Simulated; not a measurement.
Input

```
crystal:
  lattice:
    - [3.8417188846, 0.0, 0.0]
    - [-1.9208594423, 3.3270261483, 0.0]
    - [0.0, 0.0, 6.33293273]
  atoms:
    - { symbol: Ga, position: [0.3333333333, 0.6666666667, 5.449e-05] }
    - { symbol: Ga, position: [0.6666666667, 0.3333333333, 0.50005449] }
    - { symbol: P, position: [0.3333333333, 0.6666666667, 0.37394551] }
    - { symbol: P, position: [0.6666666667, 0.3333333333, 0.87394551] }
hamiltonian:
  xc: pbe
  pseudopotentials: { kind: nc, accuracy: standard }
kpoints:
  mp_grid: { grid: [8, 8, 4] }
  band_path:
    path:
      - [[0.0, 0.0, 0.0], [0.5, 0.0, 0.0], [0.3333333333, 0.3333333333, 0.0], [0.0, 0.0, 0.0], [0.0, 0.0, 0.5], [0.5, 0.0, 0.5], [0.3333333333, 0.3333333333, 0.5], [0.0, 0.0, 0.5]]
      - [[0.5, 0.0, 0.5], [0.5, 0.0, 0.0]]
      - [[0.3333333333, 0.3333333333, 0.0], [0.3333333333, 0.3333333333, 0.5]]
    npoints: 14
scf:
  occupations: { method: fermi_dirac, width: 0.05 }
  n_extra_bands: 10
output:
  forces: true
  stress: true
  eigenvalues: true
  fatbands: false
  write_density: true
  write_potential: true
  elf: true
  volumetric_format: npy
```

Launched as:

```sh
dft run input.yaml --threads 2 --pin off --max-ram 5120MiB --backend cpu --events-out ev --progress --plain --runs-dir out
```

Below, planes, directions and counts refer to the conventional cell (a = 3.84 Å, b = 3.84 Å, c = 6.33 Å, α = 90.00°, β = 90.00°, γ = 120.00°).

Space group P6₃mc; a structure from a database of computed crystals, not necessarily the ambient phase; computed pressure about 3 GPa in this cell.

Theory: Kohn-Sham DFT of a periodic cell, PBE, PseudoDojo standard.

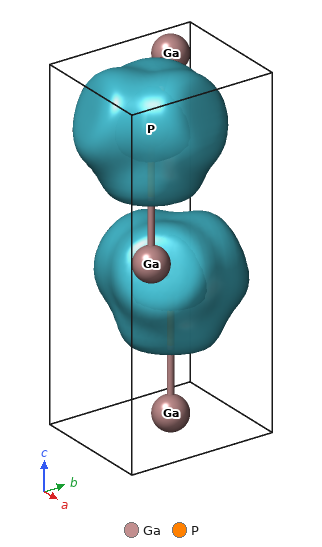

GaP. Isosurface of the electron localisation function at 0.65 (cyan), seen slightly off an axis. Core shells and regions of very low density are left out. Sticks mark near contacts.

Identify the bonds, lone pairs and shells in this picture.

At this value the surface marks out two regions on P in which the atom's valence shell and bonds are merged, counted in one cell of 4 atoms. Any copies at cell faces, edges or corners count once.

Values along the shortest contacts:
Ga–P (2.36 Å): the ELF peaks at about 0.90 in the valence shell of P, 0.9 Å from its nucleus, and is about 0.75 at the midpoint.

Does the calculation make it a metal, or give it a gap?

It is gapped, with a Kohn–Sham gap of 1.4 eV on the k-point mesh, an upper bound to the gap of this method.

The PBE band structure behind this (4 atoms in its input) took 30 s (wall time) on 2 threads of Arm Neoverse V1, with a peak memory of 0.9 GiB. The host was shared with other jobs. The program was a development build.
